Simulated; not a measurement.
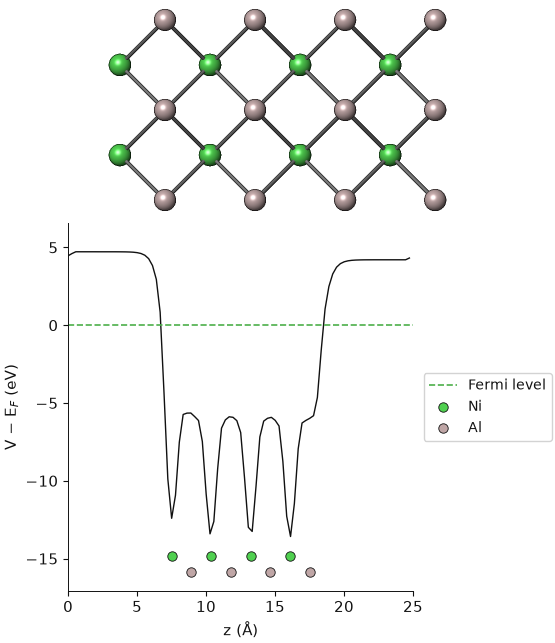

Plane-averaged electrostatic potential energy of an electron across the slab; circles at the bottom mark the heights of the atoms. The structure is drawn too.

This input was run:

```
crystal:
  lattice:
    - [2.8621655562, 0.0, 0.0]
    - [0.0, 2.8621655562, 0.0]
    - [0.0, 0.0, 25.0175794467]
  atoms:
    - { symbol: Ni, position: [0.5, 0.5, 0.2997891949] }
    - { symbol: Al, position: [0.0, 0.0, 0.3569922821] }
    - { symbol: Ni, position: [0.5, 0.5, 0.4141953692] }
    - { symbol: Al, position: [0.0, 0.0, 0.4713984564] }
    - { symbol: Ni, position: [0.5, 0.5, 0.5286015436] }
    - { symbol: Al, position: [0.0, 0.0, 0.5858046308] }
    - { symbol: Ni, position: [0.5, 0.5, 0.6430077179] }
    - { symbol: Al, position: [0.0, 0.0, 0.7002108051] }
basis:
  ecutwfc: 420
kpoints:
  mp_grid: { grid: [12, 12, 1] }
hamiltonian:
  xc: pbesol
scf:
  occupations: { method: gaussian, width: 0.1 }
  mixing: { beta: 0.9 }
  max_iter: 92
output:
  forces: true
  stress: true
  eigenvalues: true
efield:
  axis: 3
  dipole_correction: true
  ramp_width: 0.04
```

Command:
```bash
dft run input.yaml --threads 1 --pin off --max-ram 2560MiB --backend cpu --events-out ev --progress --plain --runs-dir out
```

Q: Read off the work function of each face.

A: The work function is 4.20 eV at the right face and 4.72 eV at the left.

Q: Do the two faces differ, and what does that say about the slab's dipole?

A: The vacuum level is 0.51 eV higher at the left than at the right, so the slab carries a dipole along its normal; the ramp in the vacuum, at or near the edge of the plot, is the dipole correction that keeps each side flat.

Q: How thick are slab and vacuum?

A: The outermost atoms are 10.0 Å apart, which leaves 15.0 Å of vacuum in a cell 25.0 Å high.

The run has no spin polarisation, so a magnetic state may lie lower. The atoms aren't at rest in this cell (largest force 1.0 eV/Å), so the relaxed material can differ.

The PBEsol single point behind this (8 atoms in its input) took 30 s on one thread of Arm Neoverse V2, with a peak memory of 0.48 GiB. The host was shared, and the program was a development build.
